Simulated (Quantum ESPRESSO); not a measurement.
# Magnetism of CrO₂ against volume

CrO₂, tetragonal, space group P4₂/mnm (No. 136), a = 4.421 Å and c = 2.917 Å. Three magnetic states were followed over a range of volumes, calculated in Quantum ESPRESSO with the PBE functional (a plane-wave cutoff of 544 eV and 6 × 6 × 10 k-points); the cell was scaled and nothing relaxed.

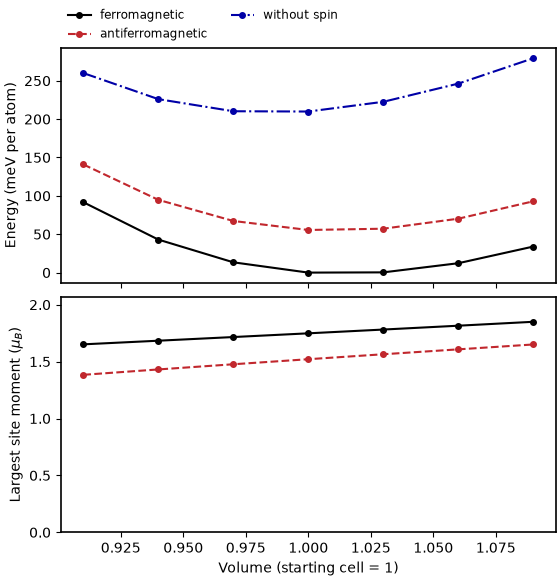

In the antiferromagnetic state all 8 magnetic neighbours at 3.45 Å are antiparallel. Of the states tried, the ferromagnetic one is lowest at every volume. In the ferromagnetic state the largest moment grows from 1.65 to 1.85 μB as the cell expands from 0.91 to 1.09. The magnetic state wants more room: its energy is lowest near 1.01, that without spin near 0.99. This is the magnetovolume effect. The measured Curie temperature is about 393 K (arXiv:cond-mat/0701671).

Measured cost of this study's runs, whether or not they are used above (Quantum ESPRESSO's pw.x, SCF, CrO2, 6 atoms, k-mesh 6×6×10, cutoff 544.2 eV), all on 4 MPI ranks of Arm Neoverse V2, shared host:

| level | runs | wall time |
| --- | --- | --- |
| PBE, spin-polarised | 14 | 36 to 61 s each |
| PBE | 7 | 16 to 20 s each |

[This study's Quantum ESPRESSO runs used version 7.5.]
